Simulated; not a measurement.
System: zincblende CdS, space group F-43m, 2 atoms in the primitive cell, in a cell relaxed beforehand; cubic a = 5.879 Å. Here the cell is stretched along z by ±0.5 %, with x and y held, and the atoms are carried along without relaxing. Level of theory: r2SCAN, built-in PAW set, no spin polarisation, no spin-orbit coupling, 8×8×8 k mesh, 500 eV cutoff.

Unstrained, the conduction levels that are followed lie 1.54 eV (Γ), 3.44 eV (L) and 3.89 eV (X) above the valence top at Γ.

**How will the band edges respond?**

For each 1 % of strain: −23 meV at Γ, −17 meV at L, +40 meV at X [001] and +2 meV at X [100]/[010]. For the X levels E[001] − E[100] = Ξu (εzz − εxx), and the splitting is +37 meV for 1 %, so Ξu = 3.7 eV. The threefold valence top splits at 30 meV for each 1 % of strain; under tension the single level lies below the pair. With E(single) − E(pair) = 3b (εzz − εxx), b = −1.01 eV.

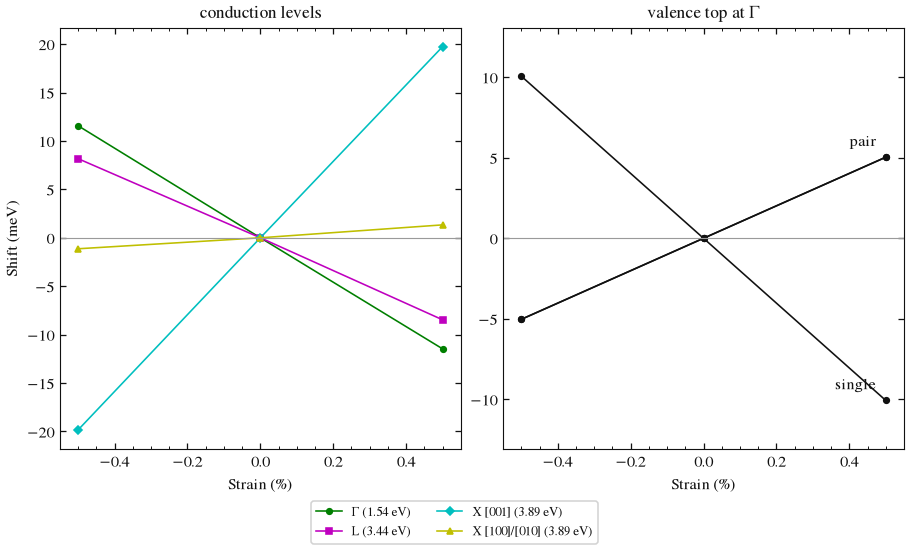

Shifts of the lowest conduction level at the points named, against the centre of the valence top at Γ (unstrained energies in the legend), and the splitting of that top about its centre. Directions are on the cubic axes.

The PAW data sets were made with another functional. LDA, GGA and most meta-GGA functionals understate gaps. The usual form of CdS is wurtzite, though both occur. Spin-orbit coupling, left out here, splits this threefold top even without strain.

Timing: 3 timed runs behind this (inputs of 2 atoms) took 3.5 to 6.1 s of wall time each, on one thread of Intel Xeon 6975P-C (Granite Rapids). Launch command: `dft run input.yaml --threads 1 --pin off --max-ram 3072MiB --backend cpu --events-out ev --progress --plain --runs-dir out`. The hosts were shared, so the times are rough. The program was a development build.
